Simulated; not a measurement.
**SnTe: 7 runs along one coordinate**

System: SnTe (2 atoms in the cell).
Method: DFT, PBEsol, all-electron LAPW, Dirac equation with spin-orbit coupling; levels at fixed fractional wave vectors of a strained or displaced cell.

The 7 runs differ only in the geometry, by an even scaling of the cell at fixed fractional positions. The structure derives from an entry of the Crystallography Open Database.

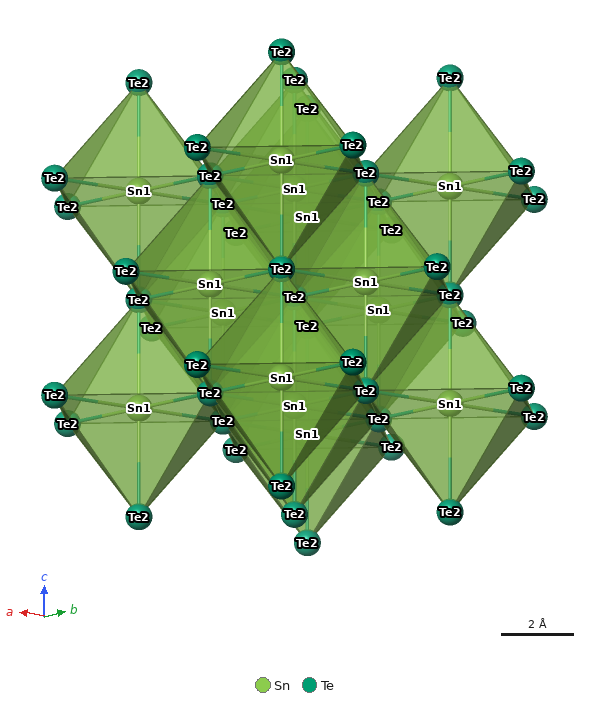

Figure 1. The structure of run 4 (polyhedral view of the cell 4 times as large as that of the calculation, set on its symmetry axes, seen at an oblique angle; polyhedra are completed across the faces of the cell; atoms are numbered from 1 in the order of the input).

**Input of run 4**
```yaml
crystal:
  lattice:
    - [3.06990794444, 3.06990794444, 0.0]
    - [-3.06990794444, 3.06990794444, 0.0]
    - [0.0, 3.06990794444, 3.06990794444]
  atoms:
    - { symbol: Sn, position: [0.0, 0.0, 0.0] }
    - { symbol: Te, position: [0.5, 0.5, 0.0] }
kpoints:
  mp_grid: { grid: [10, 10, 10] }
scf:
  occupations: { method: fermi_dirac, width: 0.01 }
  convergence: { dr2_threshold: 1.0e-10 }
hamiltonian:
  xc: pbesol
  pseudopotentials: { kind: all_electron, lapw: { basis_error: 0.0005 } }
magnetization:
  noncollinear: true
  spin_orbit: true
output:
  forces: true
  stress: true
  eigenstates:
    kpoints:
      - [0.0, 0.0, 0.0]
      - [0.5, 0.0, 0.0]
      - [0.0, 0.5, 0.5]
      - [0.0, -0.5, 0.0]
      - [0.5, 0.0, 0.5]
      - [-0.5, -0.5, -0.5]
      - [-0.5, 0.5, 0.0]
      - [0.0, 0.0, -0.5]
  eigenvalues: true
```

Command:
```bash
dft run input.yaml --threads 1 --pin off --max-ram 3072MiB --backend cpu --events-out ev --progress --plain --runs-dir out
```

Lattice vectors (Å) and fractional positions of run 4:
```
   3.069908    3.069908    0.000000
  -3.069908    3.069908    0.000000
   0.000000    3.069908    3.069908
Sn  0.000000  0.000000  0.000000
Te  0.500000  0.500000  0.000000
```

Run 2 differs from it as follows:
```diff
-    - [3.06990794444, 3.06990794444, 0.0]
-    - [-3.06990794444, 3.06990794444, 0.0]
-    - [0.0, 3.06990794444, 3.06990794444]
+    - [2.98956038406, 2.98956038406, 0.0]
+    - [-2.98956038406, 2.98956038406, 0.0]
+    - [0.0, 2.98956038406, 2.98956038406]
```

**Results, with one run withheld**

| run | volume per atom (Å³) | free energy per atom, from the lowest run given (meV) | pressure (GPa) |
| --- | --- | --- | --- |
| 1 | 25.400 | 219.60 | 14.88 |
| 2 | 26.719 | ? | ? |
| 3 | 27.725 | 65.63 | 6.93 |
| 4 | 28.932 | 25.01 | 3.96 |
| 5 | 29.898 | 7.19 | 2.00 |
| 6 | 31.085 | 0.00 | 0.01 |
| 7 | 32.557 | 9.31 | −1.95 |

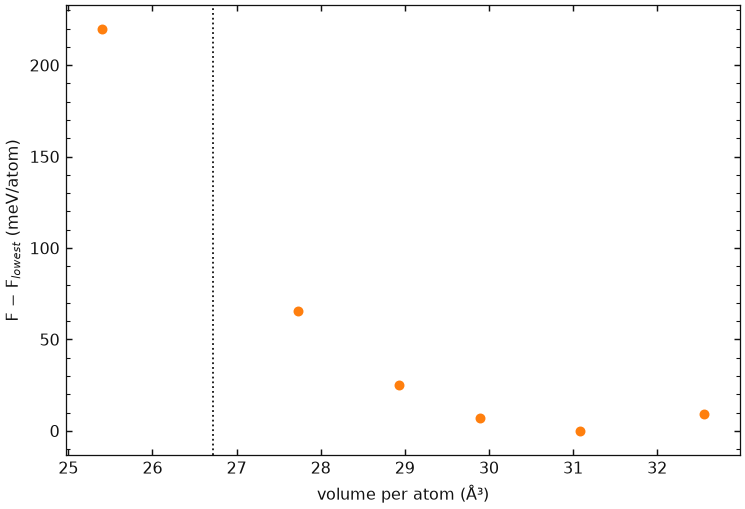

Figure 2. Free energy per atom of the runs given; the dotted line marks run 2.

Estimate the energy of run 2 from the others.

A cubic polynomial in V^(−2/3) (the Birch–Murnaghan form), fitted to the 6 runs given, misses them by at most 0.01 meV per atom. With x = V^(−2/3) − 0.10567 Å⁻², it reads F = 20.778 + 9209 x + 1.0292e+06 x² + 1.999e+06 x³ (meV per atom). At run 2 it gives 118.33 meV per atom, and the run itself gives 118.30. The slope of the fit gives a pressure −dF/dV of 9.95 GPa there, and the run prints 9.94 GPa. The fit has its minimum at 31.091 Å³ per atom, where V d²F/dV² gives 46.9 GPa: the bulk modulus at this level, since symmetry fixes the shape and the positions.

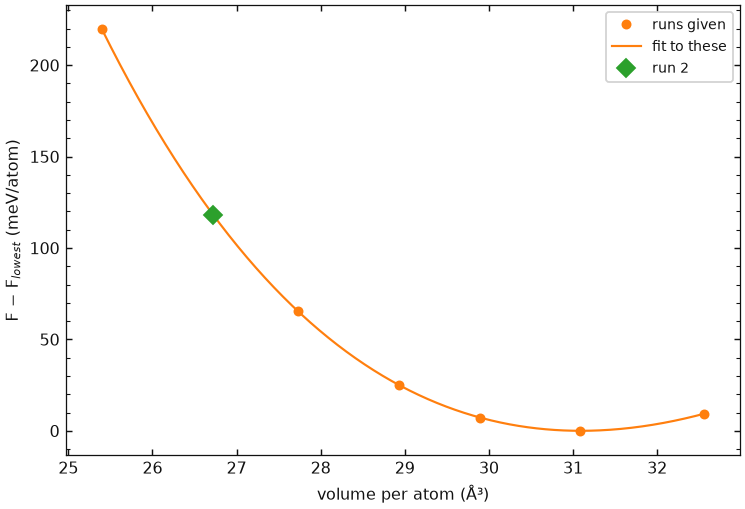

Figure 3. The fit and the withheld run.

**Output, shortened to warnings, some set-up lines, iterations and results (run 2)**
```
Basis set: ecut = 231.0110746178001 eV, 411 PW (Γ), exchange–correlation at level 2
Symmetry: 48 space group operations + 48 with time reversal
k-points: 47 of 1000
Initial density: superposition of atomic densities (chi_scale 0.1, normalization cell, long waves kept (reshape's long-wave potential 0.00 eV rms))
[...]
SCF iter   1: F=—  HF=-352933.774885 eV  |F-HF|=—  |Δ(HF+E_count)|=         —  Δρ=1.14e-2  dr2=9.75e-2  dr2_m=0.00e0 (ungated)  ethr=2.11e-4  |M|=0.00e0 ∫|m|=0.00e0 μB  …
SCF iter   2: F=—  HF=-352933.755718 eV  |F-HF|=—  |Δ(HF+E_count)|=   1.92e-2  Δρ=7.07e-3  dr2=3.00e-2  dr2_m=0.00e0 (ungated)  ethr=2.11e-4  |M|=0.00e0 ∫|m|=0.00e0 μB  …
SCF iter   3: F=—  HF=-352933.751898 eV  |F-HF|=—  |Δ(HF+E_count)|=   3.82e-3  Δρ=2.23e-3  dr2=2.60e-3  dr2_m=0.00e0 (ungated)  ethr=5.65e-6  |M|=0.00e0 ∫|m|=0.00e0 μB  …
SCF iter   4: F=—  HF=-352933.751845 eV  |F-HF|=—  |Δ(HF+E_count)|=   5.33e-5  Δρ=2.10e-4  dr2=2.28e-5  dr2_m=0.00e0 (ungated)  ethr=5.65e-6  |M|=0.00e0 ∫|m|=0.00e0 μB  …
SCF iter   5: F=—  HF=-352933.751845 eV  |F-HF|=—  |Δ(HF+E_count)|=   1.30e-7  Δρ=2.28e-5  dr2=1.70e-7  dr2_m=0.00e0 (ungated)  ethr=4.96e-8  |M|=0.00e0 ∫|m|=0.00e0 μB  …
SCF iter   6: F=—  HF=-352933.751845 eV  |F-HF|=—  |Δ(HF+E_count)|=   2.47e-7  Δρ=6.65e-6  dr2=1.25e-8  dr2_m=0.00e0 (ungated)  ethr=3.69e-10  |M|=0.00e0 ∫|m|=0.00e0 μB  …
SCF iter   7: F=—  HF=-352933.751845 eV  |F-HF|=—  |Δ(HF+E_count)|=   7.86e-9  Δρ=1.37e-6  dr2=6.77e-10  dr2_m=0.00e0 (ungated)  ethr=2.72e-11  |M|=0.00e0 ∫|m|=0.00e0 μB  …
SCF iter   8: F=-352933.751845 eV  HF=-352933.751845 eV  |F-HF|=1.16e-10  |Δ(HF+E_count)|=  7.57e-10  Δρ=1.77e-7  dr2=1.55e-11  dr2_m=0.00e0 (ungated)  ethr=5.54e-12 …
SCF 1 converged in 8 iterations: F = -352933.751845 eV  dr2 = 1.55e-11
NSCF: frozen V_eff on 8 k-points
SCF converged after 8 iterations
Magnetization: |M| = 0.0000 μB,  M = (+0.0000, +0.0000, +0.0000) μB
Absolute magnetization: 0.0000 μB (∫|m|)
  site 0: m = (+0.0000, +0.0000, +0.0000) μB, |m| = 0.0000 μB  (R = 1.51 Å)
  site 1: m = (+0.0000, +0.0000, +0.0000) μB, |m| = 0.0000 μB  (R = 1.48 Å)
Free energy (F): -352933.751845 eV
Harris-Foulkes:  -352933.751845 eV  (|F-HF|=1.16e-10)
Internal energy: -352933.751844 eV  (E = F + TS)
E sigma→0 (E₀):  -352933.751845 eV
Entropy (-TS):   -0.000001 eV (-0.000 meV/atom)
Fermi energy:    14.861163 eV
--- Per-component energies (eV) ---
  E_band       = -1724.618028
  E_kinetic    = 372433.123916
  E_xc         = -9141.508726
  E_electrostatic = -716225.367034  (all electrons and nuclei)
  E_smearing   = -0.000001  (= −TS)
  E_closure    = 0.000000  (closes the sum)
  E_atoms      = -352925.640700  (free atoms, spherical and without spin; not in F)
  Σ components = -352933.751845   (vs F -352933.751845, Δ=0.00e0)
  Basis errors (estimates in eV, not in F): energy 1.7e-4 per atom: plane waves 1.6e-4 (8.8e-5 summed), levels above the bands 1.1e-199, relativity 4.6e-8, radial functions 7.4e-6, core shells 4.2e-9; eigenvalues (radial functions only) 7.2e-7; not estimated: angular momenta, meshes, grids; target …
--- Forces (eV/Å), atoms counted from 1 ---
  atom   1  Sn    -0.00000000    -0.00000000    -0.00000000
  atom   2  Te     0.00000000     0.00000000    -0.00000000
  max |Σ_I F_I| component: 1.43e-26 eV/Å
--- Stress (GPa, compression-positive) ---
        9.944022       0.000000       0.000000
        0.000000       9.944022       0.000000
        0.000000       0.000000       9.944022
  P = ⅓ Tr σ = 9.9440 GPa (99.440 kbar)
```

Run times: 7 timed runs behind this (inputs of 2 atoms) needed 60 to 72 s of wall time each (median 68 s), on one thread of Intel Xeon 6975P-C (Granite Rapids). The hosts were shared, so the times are rough. The program was a development build.
